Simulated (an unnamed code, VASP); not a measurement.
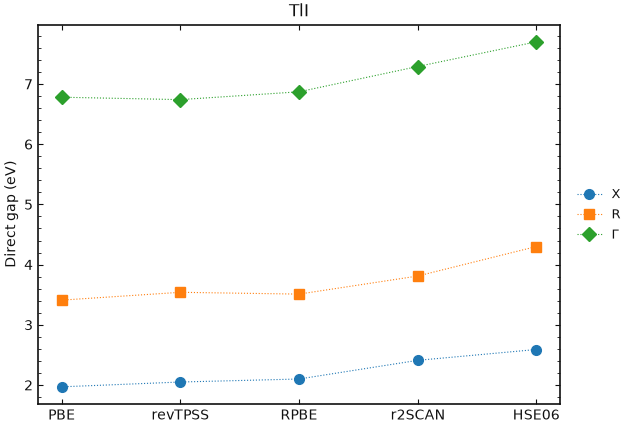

Direct gap at each named k point, by several methods on one cell of CsCl-type TlI, space group Pm-3m, 2 atoms in the cell; cubic a = 4.198 Å. All runs are without spin-orbit coupling and carry no moments. The smallest gap is indirect or lies off these points.

> Does HSE06 open these direct gaps by one amount over PBE?

The shifts are +0.62 eV at X, +0.89 eV at R and +0.92 eV at Γ, and at points that aren't plotted +0.97 eV (M): over the named points that both runs hold, a spread of 0.35 eV on a mean of 0.85 eV, so one shift doesn't describe them.

> How do the methods rank at X?

From low to high: PBE 1.97, revTPSS 2.05, RPBE 2.10, r2SCAN 2.41, HSE06 2.59 eV. Too close to rank are PBE against revTPSS (different programs, potentials and cutoffs) and revTPSS against RPBE (different programs, potentials and cutoffs).

| method | program | X (eV) | R (eV) | Γ (eV) |
| --- | --- | --- | --- | --- |
| PBE | unnamed code | 1.97 | 3.41 | 6.78 |
| revTPSS | VASP | 2.05 | 3.54 | 6.74 |
| RPBE | unnamed code | 2.10 | 3.51 | 6.87 |
| r2SCAN | unnamed code | 2.41 | 3.81 | 7.29 |
| HSE06 | unnamed code | 2.59 | 4.30 | 7.70 |

Settings. PBE: unnamed-code PAW, 6×6×6 k mesh, 420 eV cutoff, Fermi-Dirac smearing of 0.05 eV (unnamed code). revTPSS: revTPSS with D3(BJ) dispersion, VASP PAW PBE potentials, release 54 (Tl, I), 6×6×6 k mesh, 500 eV cutoff, Fermi-Dirac smearing of 0.05 eV (VASP 6.6.1). RPBE: RPBE with D3(BJ) dispersion, unnamed-code PAW, 6×6×6 k mesh, 420 eV cutoff, Gaussian smearing of 0.1 eV (unnamed code). r2SCAN: unnamed-code PAW, 6×6×6 k mesh, 500 eV cutoff, Fermi-Dirac smearing of 0.05 eV (unnamed code). HSE06: unnamed-code PAW, 4×4×4 k mesh, 420 eV cutoff, Fermi-Dirac smearing of 0.05 eV (unnamed code).

These are five of the 20 methods that were run on this cell. Runs that lie over 0.07 eV from the median of the programs for their method weren't drawn. The runs come from different programs and meshes, which adds differences of its own. Spin-orbit coupling is left out, which matters for Tl and I. revTPSS, RPBE, r2SCAN and HSE06: the PAW data sets were made with another functional. revTPSS: the potentials hold the d shell of Tl in the core, which widens gaps. HSE06: the k mesh is thin for exact exchange. Over all k points computed the smallest gap is 1.62 eV in PBE, 1.65 eV in revTPSS, 1.74 eV in RPBE, 1.96 eV in r2SCAN and 2.25 eV in HSE06.

Wall times: PBE single point in the unnamed code, 1.6 s on 2 threads; RPBE+D3(BJ) band structure in the unnamed code, 4.2 s on one thread; r2SCAN single point in the unnamed code, 5.2 s on 2 threads; HSE06 band structure in the unnamed code, 20 s on one NVIDIA H100 GPU, with 2 threads. They ran on 1 to 2 threads of various AMD EPYC, Arm Neoverse and Intel Xeon processors, plus one NVIDIA H100 GPU for one of the runs. The times give a sense of scale, and aren't a controlled comparison. The hosts were shared with other jobs. The unnamed code was a development build.
